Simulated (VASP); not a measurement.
# Density of states of LaBi

LaBi (space group Fm3̄m, No. 225); a = 6.629 Å. Calculated in VASP with the r²SCAN+rVV10 functional (9 × 9 × 9 k-points). The cell was relaxed with r²SCAN+rVV10. Zero is the Fermi level.

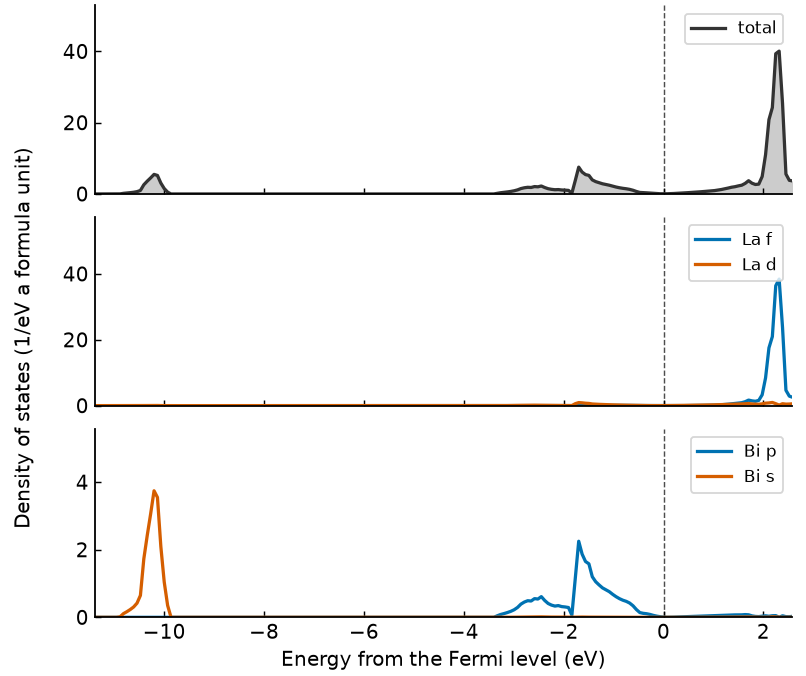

The density of states at the Fermi level is 0.045 per eV and formula unit. That is little: over the 2 eV below, the mean is 2.1, so the Fermi level sits in a dip. The filled states reach without a break from zero down to about −3.3 eV and hold 6 electrons a formula unit. The next group, from −10.9 to −9.9 eV, holds 2 electrons: mostly Bi s (about 70 %). The run's other 18 electrons a formula unit lie deeper. The curves by orbital and the shares of the total count only what lies inside spheres round the atoms; the rest lies between them. The run leaves out spin–orbit coupling, which for Bi splits and shifts bands noticeably. r²SCAN puts the empty La 4f states 2 to 3 eV too low.

The run (VASP, SCF and DOS, r2SCAN+rVV10, LaBi, 2 atoms, k-mesh 9×9×9, cutoff 400 eV) took 2.7 min on 2 MPI ranks of AMD EPYC 7R43 (Zen 3), shared host.
